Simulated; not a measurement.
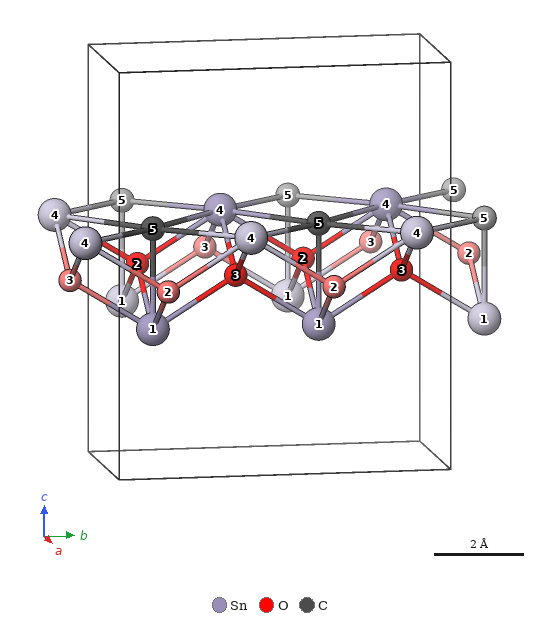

Fig. 1: The starting structure (ball-and-stick view of the 1 × 2 repeat of the cell, with the vacuum cut short, seen slightly off an axis; neighbours outside the cell are drawn fainter; atoms are numbered from 1 in the order of the input). An atom can appear more than once, as a periodic image.

**Geometry relaxation of Sn$_{2}$CO$_{2}$ (part 1 of 4)**

- system: Sn$_{2}$CO$_{2}$ (slab, 5 atoms in the cell)
- method: DFT PBE+D3(BJ), scalar-relativistic, plane waves, PAW, PAW set soft_1, spin-polarised

The structure derives from a Materials Project entry. The input holds or restrains some coordinates. Forces given for the steps count only the free coordinates. Figures and captions count atoms from 1; the log counts them from 0 in places.

Input file:
```yaml
crystal:
  lattice:
    - [3.8201629938, 0.0, 0.0]
    - [0.0, 3.8201629938, 0.0]
    - [0.0, 0.0, 17.8630415395]
  atoms:
    - { symbol: Sn, position: [0.75, 0.25, 0.2239260314] }
    - { symbol: O, position: [0.25, 0.25, 0.2900693456] }
    - { symbol: O, position: [0.75, 0.75, 0.2900693456] }
    - { symbol: Sn, position: [0.25, 0.75, 0.3562126598] }
    - { symbol: C, position: [0.75, 1.25, 0.3533692511], spin: 2.0 }
basis:
  ecutwfc: 420
kpoints:
  mp_grid: { grid: [7, 7, 1] }
hamiltonian:
  xc: pbe
  pseudopotentials: { kind: paw, paw: { folder: soft_1 } }
  dispersion: d3bj
scf:
  occupations: { method: gaussian, width: 0.05 }
output:
  forces: true
  eigenvalues: true
  populations: true
  write_density: true
  write_potential: true
  elf: true
  volumetric_format: npy
magnetization:
  spin_polarized: true
relax:
  adjacent_minimum: "off"
  f_tol: 0.025
  max_steps: 30
  constraints: [{ sites: [0, 1, 2] }, { sites: [4], fix: xy }]
efield:
  axis: 3
  dipole_correction: true
  ramp_width: 0.04
```

Hardware: 1 thread of Arm Neoverse V1, 24 GiB of memory available, shared host.

Launch command:
```bash
dft run input.yaml --threads 1 --pin off --max-ram 3072MiB --backend cpu --events-out ev --progress --plain --runs-dir out
```

Output:
```
Engine: dft, aarch64-unknown-linux-gnu
Pseudopotentials: kind: paw
Pseudopotential: Sn, paw, valence charge 14, recommended cutoff 420 eV (normal), [file]
Pseudopotential: O, paw, valence charge 6, recommended cutoff 420 eV (normal), [file]
Pseudopotential: C, paw, valence charge 4, recommended cutoff 420 eV (normal), [file]
Functional definition: PBE
  parameter kappa = 0.804
  parameter beta = 0.06672455060314922
  exchange = pbe_x(kappa = kappa, mu = beta*pi^2/3)
  correlation = pbe_c(beta = beta)
Crystal: 5 atoms, lattice volume = 260.687 Å³
Basis set: ecut = 420 eV, 5099 PW (Γ), exchange–correlation on 54×54×240 points (8 copies of the dense FFT grid, shifted against one another)
Bands: 28, of which v1, the nominal top of the filled ones, is band 22 counted from 1 (21 counted from 0)
Symmetry: 8 space group operations
k-points: 10 of 49
Non-local potential: Sn, projectors of the file, l = 0: 2, l = 1: 2, l = 2: 2, l = 3: 1
Non-local potential: O, projectors of the file, l = 0: 2, l = 1: 2, l = 2: 1
Non-local potential: C, projectors of the file, l = 0: 2, l = 1: 2, l = 2: 1
PAW form: soft (Blöchl's): semilocal exchange-correlation on the pseudo side does not see the compensation charge
PAW one-centre angular grid: Sn, 590 points (default); XC on 64 Gauss nodes
PAW one-centre angular grid: O, 110 points (default); XC on 64 Gauss nodes
PAW one-centre angular grid: C, 110 points (default); XC on 64 Gauss nodes
Initial density: superposition of atomic densities (neutral atoms: chi_scale 0, normalization atom)
Starting moments: Σ|m| = 2 μB on 1 of 5 sites
Initial wavefunctions: pseudopotential atomic-orbital guess
Functional: x = pbe(κ = 0.804, μ = 0.2195149727645171), c = pbe(β = 0.06672455060314922)
```

Cost: the PBE+D3(BJ) relaxation behind this (5 atoms in its input) took 3.1 min of wall time on one thread of Arm Neoverse V1. The machine was shared, so the time is rough. The program was a development build.
